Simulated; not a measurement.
**A Hubbard U under G0W0: ZnSe (Stilleite)**

How do the start's gap and the G0W0 gap of ZnSe (Stilleite) follow the U on Zn d?

Main program and level: unnamed code; G0W0 on a series of starts, plane waves, PAW.

**What was measured.**

- Gap 2.695 ± 0.003 eV: excitonic gap from free-exciton PL, not corrected for exciton binding; photoluminescence; 300 K; bulk crystal (Bridgman-grown crystal, polished and etched) (“Alloy Disordering Effects on the Thermal Conductivity and Energy Gap Temperature Dependence of Cd1−xZnxSe Ternary Crystals Grown by the Bridgman Method”, 2023, pmc:10253836).

This is a report of a sequence of runs, with most program output left out.

## (1) Starting point

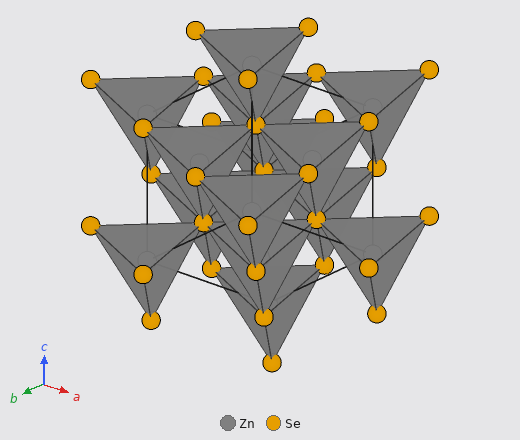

Start, viewed from a free direction; zinc grey, selenium orange. This picture shows the conventional cell, with its axes. Some periodic images of atoms are drawn too.

The cell and positions come from the Crystallography Open Database and are kept as given unless a step says otherwise.

## (2) Start PBE

Now the one-shot GW correction: screening in the RPA, then the self-energy of the levels asked for. This step takes PAW set soft_1 files.

This step: G0W0 on PBE, plane waves, PAW; PAW set soft_1.

File input.yaml:

```yaml
crystal:
  lattice:
    - [0.0, 2.8338, 2.8338]
    - [2.8338, 0.0, 2.8338]
    - [2.8338, 2.8338, 0.0]
  atoms:
    - { symbol: Zn, position: [0.0, 0.0, 0.0] }
    - { symbol: Se, position: [0.25, 0.25, 0.25] }
kpoints:
  mp_grid: { grid: [6, 6, 6] }
hamiltonian:
  xc: pbe
  pseudopotentials: { kind: paw, paw: { folder: soft_1 } }
scf:
  occupations: { method: fixed }
gw:
  n_empty_bands: 189
  ecut_chi: 150.0
  qp_bands: [v2, c2]
  qp_kpoints: band_edges
  screening: { model: contour_deformation }
```

The run is started by

```sh
$ dft run input.yaml --threads 3 --pin off --max-ram 92160MiB --backend cuda --events-out ev --progress --plain --runs-dir out --devices 1 --max-vram 13GiB
```

Run time: 26 s. Hardware: 1 × NVIDIA H100 80GB HBM3 (shared by 6 runs) with 3 threads of AMD EPYC 7R13 (Zen 3), shared host; peak memory 1.2 GiB.

This step gave:

| Quantity | Value |
| --- | --- |
| bands summed | 203 |
| RPA ε∞ on this mesh (eigenvalues) | 8.531, 8.531, 8.531 |
| plane waves in the screening matrix | 181 |
| q-points in the mesh | 216 |
| G0W0 gap on the mesh | 2.381 eV |
| k of the valence top | 0, 0, 0 |
| k of the conduction bottom | 0, 0, 0 |
| starting gap on the mesh | 1.283 eV |
| Z at the valence top | 0.7633 |
| Z at the conduction bottom | 0.7916 |
| least direct G0W0 gap on the computed points | 2.381 eV |

The gap on the mesh goes from 1.28 eV to 2.38 eV, a correction of +1.10 eV. Between the two edge states, bare exchange in place of the xc potential would open the gap by 6.94 eV, and correlation takes back 5.85 eV.

## (3) Start PBE+U(Zn-d,2)

A Hubbard term shifts the chosen shell in the start, and with it the screening and the orbitals.

This step: G0W0 on PBE+U, plane waves, PAW; PAW set soft_1.

Edit input.yaml of step 2 so:

```diff
@@ -12,2 +12,5 @@
   xc: pbe
+  hubbard:
+    projectors: ortho-atomic
+    sites: [{ species: Zn, l: d, u_eff: 2.0 }]
   pseudopotentials: { kind: paw, paw: { folder: soft_1 } }
```

It took 24 s on 1 × NVIDIA H100 80GB HBM3 (shared by 6 runs) with 3 threads; peak memory 1.2 GiB; 26 s of CPU time.

This step gave:

* bands summed: 203
* RPA ε∞ on this mesh (eigenvalues): 8.304, 8.304, 8.304
* plane waves in the screening matrix: 181
* q-points in the mesh: 216
* G0W0 gap on the mesh: 2.409 eV
* k of the valence top: 0, 0, 0
* k of the conduction bottom: 0, 0, 0
* starting gap on the mesh: 1.331 eV
* Z at the valence top: 0.7656
* Z at the conduction bottom: 0.7934
* least direct G0W0 gap on the computed points: 2.409 eV

Against the run with 6×6×6 mesh, 189 empty bands, screening to 150 eV, PAW set soft_1 files on PBE, the gap moves by +0.03 eV, while the start moved by +0.05 eV.

## (4) Start PBE+U(Zn-d,3)

Edit input.yaml of step 3 so:

```diff
@@ -14,3 +14,3 @@
     projectors: ortho-atomic
-    sites: [{ species: Zn, l: d, u_eff: 2.0 }]
+    sites: [{ species: Zn, l: d, u_eff: 3.0 }]
   pseudopotentials: { kind: paw, paw: { folder: soft_1 } }
```

It took 27 s on 1 × NVIDIA H100 80GB HBM3 (shared by 6 runs) with 3 threads; peak memory 1.2 GiB.

This step gave:

```yaml
bands_summed: 203
rpa_eps_infinity_on_this_mesh_eigenvalues: 8.212, 8.212, 8.212
plane_waves_in_the_screening_matrix: 181
g0w0_gap_on_the_mesh: 2.423 eV
k_of_the_valence_top: 0, 0, 0
k_of_the_conduction_bottom: 0, 0, 0
starting_gap_on_the_mesh: 1.351 eV
least_direct_g0w0_gap_on_the_computed_points: 2.423 eV
```

Against the run with 6×6×6 mesh, 189 empty bands, screening to 150 eV, PAW set soft_1 files on PBE+U(Zn-d,2), the gap moves by +0.015 eV, while the start moved by +0.02 eV.

## (5) Start PBE+U(Zn-d,5)

Edit input.yaml of step 4 so:

```diff
@@ -14,3 +14,3 @@
     projectors: ortho-atomic
-    sites: [{ species: Zn, l: d, u_eff: 3.0 }]
+    sites: [{ species: Zn, l: d, u_eff: 5.0 }]
   pseudopotentials: { kind: paw, paw: { folder: soft_1 } }
```

The job ended after 17 s (1 × NVIDIA H100 80GB HBM3 (shared by 6 runs) with 3 threads; peak memory 1.2 GiB; 15 s of CPU time).

Numbers from this step:

```
bands summed                                 : 203
RPA ε∞ on this mesh (eigenvalues)            : 8.061, 8.061, 8.061
plane waves in the screening matrix          : 181
G0W0 gap on the mesh                         : 2.452 eV
k of the valence top                         : 0, 0, 0
k of the conduction bottom                   : 0, 0, 0
starting gap on the mesh                     : 1.386 eV
least direct G0W0 gap on the computed points : 2.452 eV
```

Against the run with 6×6×6 mesh, 189 empty bands, screening to 150 eV, PAW set soft_1 files on PBE+U(Zn-d,3), the gap moves by +0.03 eV, while the start moved by +0.03 eV.

## (6) The series

All with 6×6×6 mesh, 189 empty bands, screening to 150 eV, PAW set soft_1 files. Times are wall times on 1 × NVIDIA H100 80GB HBM3 (shared by 6 runs) with 3 threads of AMD EPYC 7R13 (Zen 3), shared host, good to a factor of about two.

```csv
U on Zn d (eV),starting gap (eV),G0W0 gap (eV),shift (eV),mean RPA ε∞,time
0,1.28,2.38,+1.10,8.53,26 s
2,1.33,2.41,+1.08,8.30,24 s
3,1.35,2.42,+1.07,8.21,27 s
5,1.39,2.45,+1.07,8.06,17 s
```

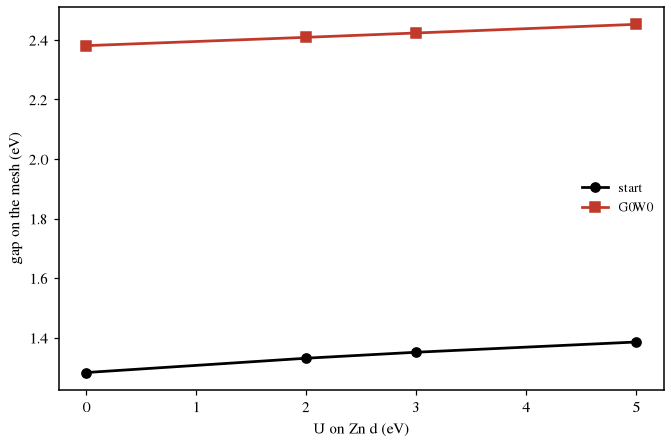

Starting and G0W0 gaps against the U on Zn d.

## (7) Summary of results

- PBE: start 1.28 eV, G0W0 2.38 eV
- PBE+U(Zn-d,2): start 1.33 eV, G0W0 2.41 eV
- PBE+U(Zn-d,3): start 1.35 eV, G0W0 2.42 eV
- PBE+U(Zn-d,5): start 1.39 eV, G0W0 2.45 eV
- known limits: not at the basis limit; no spin-orbit coupling

In words: From 0 to 5 eV the starting gap changes by +0.10 eV and the G0W0 gap by +0.07 eV, while the mean ε∞ goes from 8.53 to 8.06. The correction stays positive over the whole series, so no start here reproduces itself. Against experiment, by G0W0@PBE: the direct gap of 2.38 eV lies −0.31 eV from the measured 2.695 ± 0.003 eV (exciton, 300 K, 2023). An exciton line or allowed optical edge lies below the quasiparticle gap by the binding energy; a forbidden edge can push the onset above it. The fundamental gap at the top of the series is 2.45 eV. These are gaps on a coarse mesh. The calculation has static nuclei and no excitons; a measured gap holds zero-point and thermal motion, which mostly lowers it. Against the values above the computed gap that would widen the miss. Too strong a screening could explain it: the start's gap is only 1.28 eV, and one shot does not repair that. Bands and cutoff are finite, so the gap is not at the basis limit. The miss can reach some tenths of an eV and take either sign; the mesh is an error of its own. The many-body steps are scalar-relativistic: spin-orbit coupling is not in them.

[Paths, hosts, dates, memory and timing lines, banners, echoed tables and standing remarks are left out of the program output.]

[Logs are printed without paths, hosts, clocks, repeated set-up lines and the standing remarks that a program may print on its own settings, such as how far it seeks lower states.]

[Runs of the session that timed out or met a known fault of the program may be left out.]

[Cells called generated may have been cut or substituted from an entry of the Crystallography Open Database or the Materials Project.]

[Hosts, paths, dates, database ids (printed as entryN), source tags and the programs' standing remarks are cut or masked in the printed files.]
